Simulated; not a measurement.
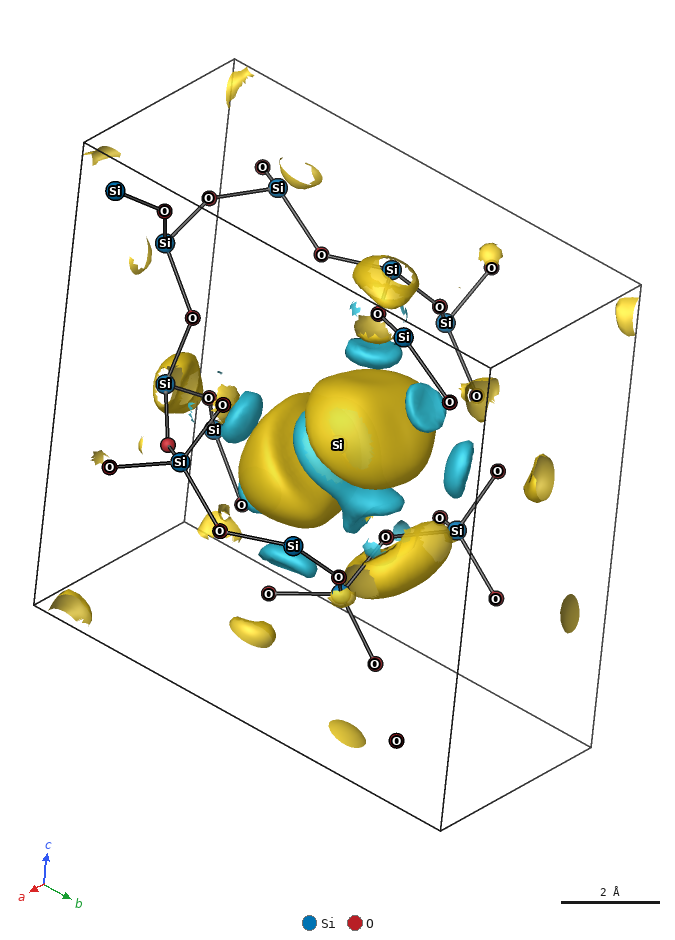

Interstitial Si in SiO2 (36-site supercell, charge +1 at the neutral defect's positions). Change of density from the neutral defect, for each electron removed, positive where density is lost: yellow surfaces at +0.008 and cyan ones at −0.008 1/Å³, in the supercell (defect at the centre) seen slightly off an axis (the regions close to the nuclei are left out). Cores are masked to 0.8 Å (Si) and 0.6 Å (O).

Host space group R32; k mesh 3×3×3, Gaussian smearing of 0.05 eV; spin-polarised; the charge is compensated by a uniform background, with no correction for the cell's size. The whole host distorts in the relaxation (its database cell isn't a minimum at this level), so more than the defect changes. The Si atom has relaxed 1.3 Å away from where it was put; distances are from its end position. The host cell comes from a database of computed structures, not from a measurement. Periodic copies of the defect are only 7.8 Å apart, so its states may overlap. The defect started at one place with small seeded moments; other sites and spin states weren't tried.

Level of theory: DFT PBE, scalar-relativistic, plane waves, PAW.

Core electrons are frozen (PAW), so the fields are smoothed inside the atomic spheres.

Where does the charge come from or go?

Answer. The map is the change of the whole density, so it holds the host's screening as well as the carrier: about 60 % of it stands above the even share that like atoms far from the site hold, and about 55 % lies on the two atoms within 2.6 Å of the site, out of 37. The largest shares are on the Si atom at the site (55 %).
Shares are sums over atomic cells sized by the Bader volumes.
The moment goes from 2.0 to 1.0 μB.
The moment changes by about one μB, so the electron removed is of one spin; this alone doesn't say whether it belongs to the defect or to a host band.

Timing: 4 timed runs behind this (inputs of 36 to 37 atoms) took 12 s to 12 min of wall time each, on 4 threads of Intel Xeon Platinum 8259CL (Skylake/Cascade Lake). Launch command: `dft run input.yaml --threads 4 --pin off --max-ram 10240MiB --backend cpu --events-out ev --progress --plain --runs-dir out`. The machines were shared with other jobs. The program was a development build.
